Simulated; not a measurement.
# How ruthenium reflects light

Ruthenium (Ru) in the hexagonal space group P6₃/mmc; a = 2.706 Å and c = 4.282 Å. The program computed the response with LDA, for independent particles, on a mesh of 18 × 18 × 10 k-points with the bands interpolated in between. The carriers enter as a Drude term with a damping of 0.05 eV, which is set by hand. The field points across the optic axis.

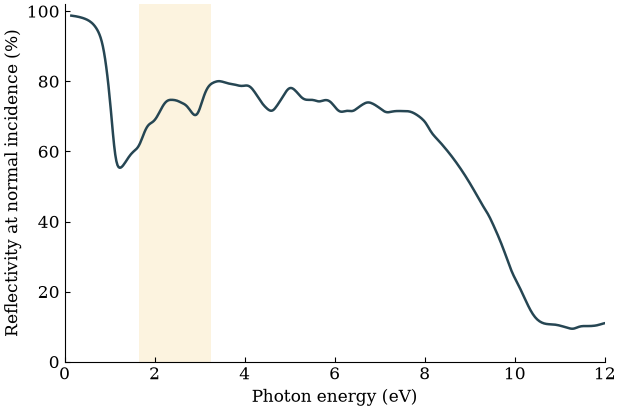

At 0.5 eV the metal reflects 98 % of the light. Within the visible range (shaded) the value runs between 62 and 79 %. Reflectivity falls under one half at 9.1 eV. The carriers alone would have a plasma energy of 8.4 eV; transitions between bands shape the curve as well.

Local fields are left out.

The run (SCF, optical response and bands, LDA, Ru, 2 atoms, k-mesh 12×12×7, cutoff 420 eV, dense mesh 18×18×10) took 61 s on 4 threads of Arm Neoverse V1, shared host.
